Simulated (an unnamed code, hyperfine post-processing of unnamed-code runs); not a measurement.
# Na2MgFeF7: paramagnetic NMR shifts, part 2 of 2

Aim: the shifts that the unpaired electrons of Fe give to the NMR lines of 23Na, 19F and 25Mg in Na2MgFeF7 at 330 K.

DFT, PBEsol+U, plane-wave PAW, default files, collinear spin, scalar-relativistic.

So far, absolute magnetization (μB): step 2 (the ferromagnetic state) 10.0.

### 3. One ion reversed at a time

Above the ordering point the moments are not free: their couplings set the Weiss constant, which scales every shift. Reversing one ion measures these couplings, and shows at once how much of each shift that ion sends.

File input.yaml:

```yaml
crystal:
  lattice:
    - [-3.639838, 5.220536, 3.763151]
    - [3.639838, -5.220536, 3.763151]
    - [3.639838, 5.220536, -3.763151]
  atoms:
    - { symbol: Fe, position: [0.0, 0.5, 0.5], spin: -4.0 }
    - { symbol: Fe, position: [0.5, 0.5, 0.0], spin: 4.0 }
    - { symbol: Mg, position: [0.5, 0.5, 0.5] }
    - { symbol: Mg, position: [0.5, 0.0, 0.0] }
    - { symbol: Na, position: [0.0, 0.0, 0.5] }
    - { symbol: Na, position: [0.0, 0.5, 0.0] }
    - { symbol: Na, position: [0.5, 0.0, 0.5] }
    - { symbol: Na, position: [0.0, 0.0, 0.0] }
    - { symbol: F, position: [0.4076891985, 0.1576891985, 0.25] }
    - { symbol: F, position: [0.8628386853, 0.2710032567, 0.5918354286] }
    - { symbol: F, position: [0.1791678282, 0.2710032567, 0.9081645714] }
    - { symbol: F, position: [0.5923108015, 0.8423108015, 0.75] }
    - { symbol: F, position: [0.4518481631, 0.3706676601, 0.6871239766] }
    - { symbol: F, position: [0.1835436836, 0.7647241865, 0.8128760234] }
    - { symbol: F, position: [0.1835436836, 0.3706676601, 0.418819497] }
    - { symbol: F, position: [0.4518481631, 0.7647241865, 0.081180503] }
    - { symbol: F, position: [0.5481518369, 0.2352758135, 0.918819497] }
    - { symbol: F, position: [0.8164563164, 0.6293323399, 0.581180503] }
    - { symbol: F, position: [0.8164563164, 0.2352758135, 0.1871239766] }
    - { symbol: F, position: [0.5481518369, 0.6293323399, 0.3128760234] }
    - { symbol: F, position: [0.1371613147, 0.7289967433, 0.4081645714] }
    - { symbol: F, position: [0.8208321718, 0.7289967433, 0.0918354286] }
magnetization:
  spin_polarized: true
kpoints:
  mp_grid: { grid: [5, 5, 5] }
scf:
  lower_state_search: "off"
  occupations: { method: fermi_dirac, width: 0.02 }
hamiltonian:
  xc: pbesol
  hubbard: [{ species: Fe, l: d, u_eff: 4 }]
output:
  efg:
    contact_densities: true
    quadrupole_moments_barn: { Mg: 0.1994, Na: 0.104 }
  forces: false
```

Started as:

```bash
$ dft run input.yaml --threads 4 --pin off --max-ram 16384MiB --backend cpu --events-out ev --progress --plain --runs-dir out
```

Log:

```text
[a pick of lines, long numbers rounded; other set-up, energy and force rows are left out]
[...]
atom   1  Fe V_zz =    +2.520659   η = 0.1130   by run symmetry: allowed
[...]
atom   2  Fe V_zz =    +2.520733   η = 0.1131   by run symmetry: allowed
[...]
atom   3  Mg V_zz =    -1.150393   η = 0.0253   by run symmetry: allowed   C_q = -5.5466 MHz
[...]
atom   4  Mg V_zz =    -1.150393   η = 0.0253   by run symmetry: allowed   C_q = -5.5466 MHz
[...]
atom   5  Na V_zz =    +0.819674   η = 0.1023   by run symmetry: allowed   C_q = +2.0612 MHz
[...]
atom   6  Na V_zz =    +0.819674   η = 0.1023   by run symmetry: allowed   C_q = +2.0612 MHz
[...]
atom   7  Na V_zz =    -1.185880   η = 0.4519   by run symmetry: allowed   C_q = -2.9821 MHz
[...]
atom   8  Na V_zz =    -1.185908   η = 0.4517   by run symmetry: allowed   C_q = -2.9822 MHz
[...]
atom   9  F  V_zz =    +3.317448   η = 0.1735   by run symmetry: allowed
[...]
atom  10  F  V_zz =    +6.658494   η = 0.0609   by run symmetry: allowed
[...]
atom  11  F  V_zz =    +6.658646   η = 0.0609   by run symmetry: allowed
[...]
atom  12  F  V_zz =    +3.317448   η = 0.1735   by run symmetry: allowed
[...]
atom  13  F  V_zz =    +6.892959   η = 0.3138   by run symmetry: allowed
[...]
atom  14  F  V_zz =    +6.892869   η = 0.3138   by run symmetry: allowed
[...]
atom  15  F  V_zz =    +6.892869   η = 0.3138   by run symmetry: allowed
[...]
atom  16  F  V_zz =    +6.892959   η = 0.3138   by run symmetry: allowed
[...]
atom  17  F  V_zz =    +6.892959   η = 0.3138   by run symmetry: allowed
[...]
atom  18  F  V_zz =    +6.892869   η = 0.3138   by run symmetry: allowed
[...]
atom  19  F  V_zz =    +6.892869   η = 0.3138   by run symmetry: allowed
[...]
atom  20  F  V_zz =    +6.892959   η = 0.3138   by run symmetry: allowed
[...]
atom  21  F  V_zz =    +6.658494   η = 0.0609   by run symmetry: allowed
[...]
atom  22  F  V_zz =    +6.658646   η = 0.0609   by run symmetry: allowed
[...]
Occupation matrices written to <dir>
```

Wall time 77 s (4 threads of Arm Neoverse V1, shared host); peak memory 2.7 GiB.

The parallel state has -29850.5726 eV at zero smearing. Each flip reverses one ion with all its periodic images. It gives an energy and, by half the change of the contact field, the share of that set of ions in each shift at 330 K (ppm; atoms of one site can get unlike shares):

```csv
atom reversed,energy (eV),change (meV),Na(1),Na(2),F(1),F(2),F(3),Mg
Fe1,-29850.5749,-2.3,472,373 / 711,773,71 / 15600,199 / 17200,1600
```

In mean-field theory Θ = ΔE (S + 1) / (6 S k_B): Θ = -6 K. Couplings between an ion and its own images are missing, but in this cell they lie beyond the nearest magnetic neighbours. Θ = 0 is used for the shifts.

### 4. Cost against result

Spin transfer to the ligands hangs on how far the functional delocalises the open shell, so other levels show how much the fields depend on it.

Contact fields (T) with all moments parallel; times on 4 threads of Arm Neoverse V1, shared host. Each level takes the cutoff that its files ask for.

```csv
level,moment (μB),time,Na(1),Na(2),F(1),F(2),F(3),Mg
PBEsol +U Fe 4 eV,10.00,76 s,0.199,0.228,0.326,3.30,3.67,0.672
r2SCAN +U Fe 2 eV,10.00,1.8 min,0.151,0.183,0.311,4.23,4.57,0.573
PBEsol,10.00,45 s,0.264,0.285,0.384,3.72,4.09,0.776
```

### 5. Scaling to the paramagnet

The shift is δ = B · g μB (S + 1) / (3 k_B (T − Θ)) with g = 2; at 330 K and Θ = 0 K one tesla gives 4749 ppm. The anisotropy is a sum over point dipoles on the Fe ions, scaled alike; on atoms bound to Fe, spin in their own p shell adds an anisotropy that this leaves out.

```csv
site,nucleus,δ_iso (ppm),reduced anisotropy (ppm),asymmetry
Na(1),23Na,943,-1340,0.01
Na(2),23Na,1080,-1330,0.21
F(1),19F,1550,-370,0.77
F(2),19F,15700,5320,0.04
F(3),19F,17400,5660,0.09
Mg,25Mg,3190,-1340,0.01
```

The reduced anisotropy is δ_zz − δ_iso, with zz the principal value farthest from δ_iso. The Weiss constant adds its own doubt: exchange couplings from semilocal functionals with a U can miss even their sign, and a Θ lower by 100 K would lower every shift by 23 %.

23Na MAS at 7.05 T (79.4 MHz), 40 kHz, 330 K; contact and dipolar shift alone, no orbital or quadrupolar part; lines under 1.5 % of the strongest are left out. NMR lines, with heights relative to the strongest:

```csv
position (ppm),label,intensity
-567.0,Na(1) -3,5.7
-426.3,Na(2) -3,5.7
-63.5,Na(1) -2,29
77.2,Na(2) -2,29
440.0,Na(1) -1,36
580.7,Na(2) -1,38
943.5,Na(1) centre,100
1084.2,Na(2) centre,99
1446.9,Na(1) +1,89
1587.7,Na(2) +1,87
1950.4,Na(1) +2,12
2091.2,Na(2) +2,13
2453.9,Na(1) +3,1.6
2594.7,Na(2) +3,1.9
```

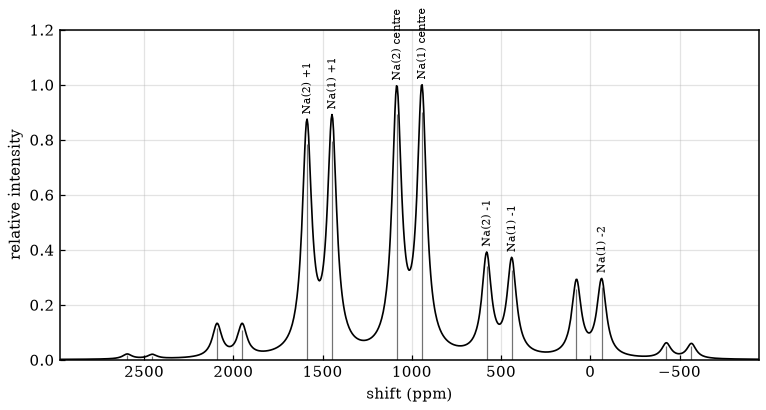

The NMR spectrum, broadened with Lorentzians of width 63 ppm; bars mark the lines.

### 6. Results

```yaml
spin_of_fe: 2.50
weiss_constant_mean_field_rough_not_used: -6 K
23na_contact_shift_at_330_k_theta_0_k: 943, 1080 ppm
19f_contact_shift_at_330_k_theta_0_k: 1550, 15700, 17400 ppm
25mg_contact_shift_at_330_k_theta_0_k: 3190 ppm
```

What this shows: At 330 K the Fe moments shift 23Na on Na(1) by 943 ppm, 23Na on Na(2) by 1080 ppm, 19F on F(1) by 1550 ppm, 19F on F(2) by 15700 ppm, 19F on F(3) by 17400 ppm and 25Mg on Mg by 3190 ppm, scaled with a pure Curie law. No measured Weiss constant is at hand, and the one from single flips is too rough to scale with, so the shifts are given for a pure Curie law; each 30 K of Θ would move them by about 9 %. Over the levels shown that keep the moment, the field at Na(1) runs from 0.151 T (r2SCAN +U Fe 2 eV) to 0.264 T (PBEsol). 1 further run of this session (trial settings, or flips that did not finish) is not shown. All this holds only well above the ordering temperature and the strongest exchange, neither of which is computed. The orbital (chemical) shift and the pseudocontact shift from g anisotropy are not included. For anions bound to the magnetic ion the point-dipole anisotropy lacks the spin in their own p orbitals, and their lines are broad and relax fast. On F(1), F(2) and F(3) total and valence fields differ by over a quarter of the total (by up to 0.47 times the total); that core part hangs on the functional and on the program's treatment of the cores, and where it exceeds the total neither size nor sign of the shift is settled. The dipole sum is for a spherical crystallite; bulk susceptibility, which broadens real lines, and quadrupolar couplings are left out.

[Logs are printed without paths, hosts, clocks, repeated set-up lines and the standing remarks that a program may print on its own settings, such as how far it seeks lower states.]

[Hosts, paths, dates, database ids (printed as entryN), source tags and the programs' standing remarks are cut or masked in the printed files.]
